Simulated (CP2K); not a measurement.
# Energy of KCl along an even scaling of the cell

System: KCl (Fm-3m, 2 atoms in the cell).
Method: Kohn-Sham DFT of a periodic cell, PBEsol, GTH-PBE with UZH-TZVP basis, no spin polarisation (CP2K 2026.2).

The 6 runs differ only in the geometry, by an even scaling of the cell at fixed fractional positions. The structure derives from an entry of the Crystallography Open Database.

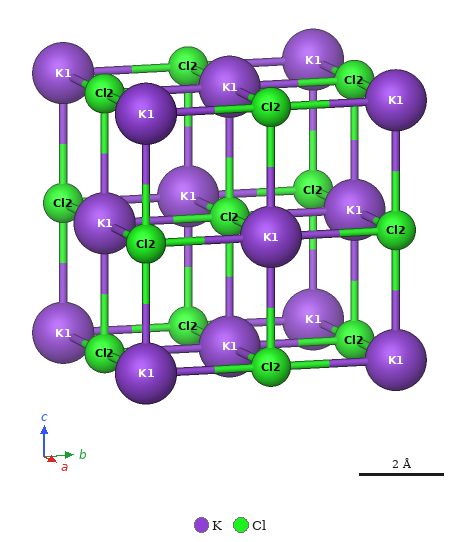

Figure 1. The structure of run 4 (ball-and-stick view of the cell 4 times as large as that of the calculation, set on its symmetry axes, seen slightly off an axis; atoms are numbered from 1 in the order of the input).

### Input of run 4
```
&GLOBAL
  PROJECT kcl_eos
  RUN_TYPE ENERGY_FORCE
  PRINT_LEVEL LOW
&END GLOBAL
&FORCE_EVAL
  METHOD QS
  STRESS_TENSOR ANALYTICAL
  &DFT
    BASIS_SET_FILE_NAME BASIS_MOLOPT_UZH
    POTENTIAL_FILE_NAME POTENTIAL_UZH
    WFN_RESTART_FILE_NAME previous-RESTART.kp
    &MGRID
      CUTOFF 450
      REL_CUTOFF 60
      NGRIDS 4
    &END MGRID
    &QS
      METHOD GPW
      EPS_DEFAULT 1.0E-9
    &END QS
    &KPOINTS
      SCHEME MONKHORST-PACK 7 7 7
      GAMMA_CENTERED T
      SYMMETRY T
      SYMMETRY_BACKEND SPGLIB
    &END KPOINTS
    &SCF
      SCF_GUESS RESTART
      EPS_SCF 1.0E-6
      MAX_SCF 100
      ADDED_MOS 10
      CHOLESKY OFF
      EPS_EIGVAL 1.0E-7
      &DIAGONALIZATION ON
        ALGORITHM STANDARD
      &END DIAGONALIZATION
      &MIXING ON
        METHOD BROYDEN_MIXING
        ALPHA 0.4
        BETA 1.5
        NBUFFER 8
      &END MIXING
      &SMEAR ON
        METHOD FERMI_DIRAC
        ELECTRONIC_TEMPERATURE [K] 116.045
      &END SMEAR
    &END SCF
    &XC
      &XC_FUNCTIONAL
        &GGA_X_PBE_SOL
        &END GGA_X_PBE_SOL
        &GGA_C_PBE_SOL
        &END GGA_C_PBE_SOL
      &END XC_FUNCTIONAL
    &END XC
    &PRINT
      &KPOINTS ON
      &END KPOINTS
      &MULLIKEN ON
      &END MULLIKEN
      &MO ON
        ENERGIES T
        OCCUPATION_NUMBERS T
        &EACH
          QS_SCF 0
        &END EACH
        ADD_LAST NUMERIC
      &END MO
    &END PRINT
  &END DFT
  &SUBSYS
    &CELL
      ABC 4.4792501518 4.4792501518 4.4792501518
      ALPHA_BETA_GAMMA 59.9999999992 59.9999999997 60.0000000002
      PERIODIC XYZ
    &END CELL
    &COORD
      SCALED
      K   0.0000000000 0.0000000000 0.0000000000
      Cl  0.5000000000 0.5000000000 0.5000000000
    &END COORD
    &KIND K
      BASIS_SET TZVP-MOLOPT-PBE-GTH-q9
      POTENTIAL GTH-PBE-q9
    &END KIND
    &KIND Cl
      BASIS_SET TZVP-MOLOPT-PBE-GTH-q7
      POTENTIAL GTH-PBE-q7
    &END KIND
    &PRINT
      &ATOMIC_COORDINATES ON
      &END ATOMIC_COORDINATES
      &CELL ON
      &END CELL
    &END PRINT
  &END SUBSYS
  &PRINT
    &FORCES ON
    &END FORCES
    &STRESS_TENSOR ON
    &END STRESS_TENSOR
  &END PRINT
&END FORCE_EVAL
```

Command:
```bash
OMP_NUM_THREADS=2 cp2k.psmp -i kcl_eos.inp -o kcl_eos.out
```

Run 2 has the same physical settings and fractional positions; its lattice vectors (Å) are:
```
   4.389641    0.000000    0.000000
   2.194821    3.801541    0.000000
   2.194821    1.267180    3.584127
```

### Results, with one run withheld

| run | volume per atom (Å³) | free energy per atom, from the lowest run given (meV) | pressure (GPa) | gap on the mesh (eV) |
| --- | --- | --- | --- | --- |
| 1 | 29.282 | 3.64 | 0.91 | 5.18 |
| 2 | 29.905 | ? | ? | ? |
| 3 | 30.528 | 0.00 | 0.06 | 5.04 |
| 4 | 31.774 | 2.26 | −0.62 | 4.91 |
| 5 | 32.397 | 5.20 | −0.90 | 4.86 |
| 6 | 33.020 | 9.17 | −1.14 | 4.80 |

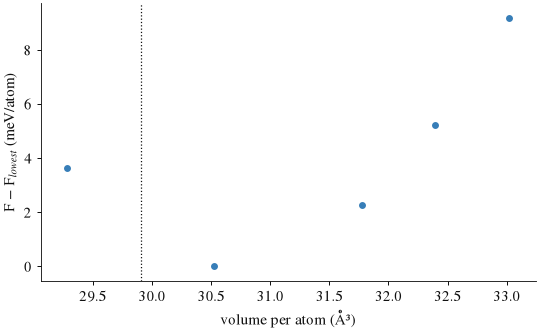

Figure 2. Free energy per atom of the runs given; the dotted line marks run 2.

Fit the runs given and predict run 2.

A cubic polynomial in V^(−2/3) (the Birch–Murnaghan form), fitted to the 5 runs given, misses them by under 0.01 meV per atom. With x = V^(−2/3) − 0.10058 Å⁻², it reads F = 0.9113 − 1173.2 x + 3.6794e+05 x² + 1.5506e+06 x³ (meV per atom). At run 2 it gives 0.99 meV per atom, and the run itself gives 0.99. The slope of the fit gives a pressure −dF/dV of 0.46 GPa there, and the run prints 0.46 GPa. The fit has its minimum at 30.626 Å³ per atom, where V d²F/dV² gives 18.2 GPa: the bulk modulus at this level, since symmetry fixes the shape and the positions. The gap on the mesh goes, without turning, from 5.18 eV in run 1 to 4.80 eV in run 6; run 2 has 5.11 eV. These are gaps of this functional on this mesh, which can miss the band edges; they aren't the measured gap.

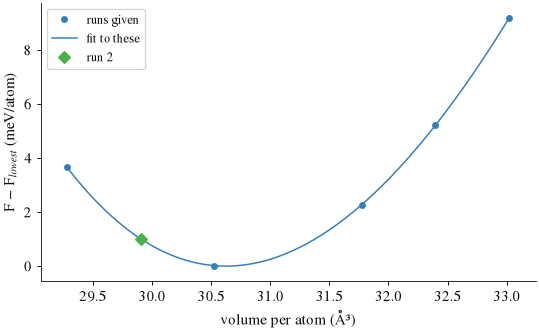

Figure 3. The fit and the withheld run.

### Some lines of the output (run 2)
```
[...]
 MO| Band gap:            0.287953 a.u.          7.835607 eV
 MO| Band gap:            0.284541 a.u.          7.742744 eV
 MO| Band gap:            0.267051 a.u.          7.266820 eV
 MO| Band gap:            0.250185 a.u.          6.807873 eV
 MO| Band gap:            0.258504 a.u.          7.034239 eV
 MO| Band gap:            0.287932 a.u.          7.835024 eV
 MO| Band gap:            0.297499 a.u.          8.095350 eV
 MO| Band gap:            0.277557 a.u.          7.552716 eV
 MO| Band gap:            0.280613 a.u.          7.635867 eV
 MO| Band gap:            0.273587 a.u.          7.444673 eV
 MO| Band gap:            0.299569 a.u.          8.151682 eV
 MO| Band gap:            0.300398 a.u.          8.174247 eV
 MO| Band gap:            0.302995 a.u.          8.244924 eV
 MO| Band gap:            0.254846 a.u.          6.934699 eV
```

Timing: 6 timed runs behind this (PBEsol single point; inputs of 2 atoms) took 16 to 21 s of wall time each (median 19 s), on 2 threads of Arm Neoverse V1. The hosts were shared, so the times are rough.
